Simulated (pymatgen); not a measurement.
# Eu₂BiS₄: powder lines when the lattice is scaled

Eu₂BiS₄ in the orthorhombic space group Pnma, with a = 11.627 Å, b = 4.052 Å and c = 14.581 Å (computed by DFT). Kinematic patterns for Mo Kα radiation (0.7107 Å), computed for this cell and for copies with all axes scaled by +0.5 % and +2.0 %.

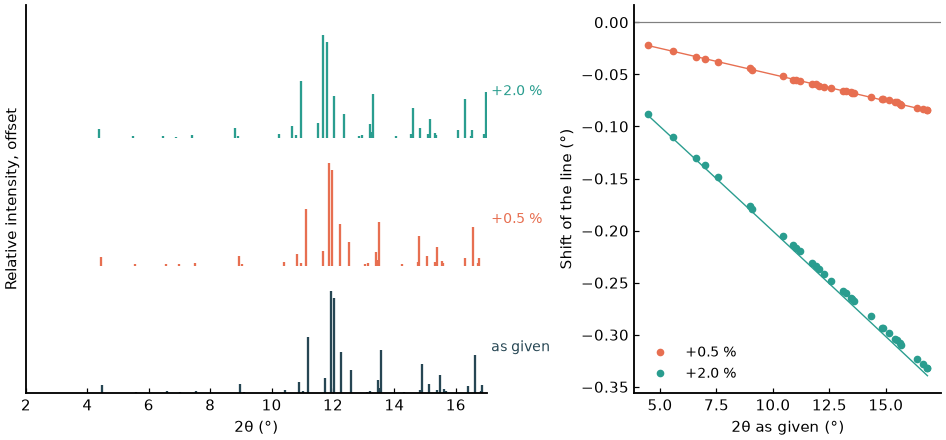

When every axis grows by 2.0 %, (101) at 4.48° moves by −0.09° and (313) at 16.84° by −0.33°. Differentiating Bragg's law gives Δ(2θ) = −2 tan θ · Δd/d (the curves on the right), so the same strain shifts lines at high angles most. That's why lattice constants are best taken from them. The run says nothing on whether this crystal structure is the stable one.

Wall times of the underlying runs (pymatgen, X-ray powder pattern, Eu2BiS4): 3 runs, 1.3 s each, on 1 thread of Arm Neoverse V2, shared host.
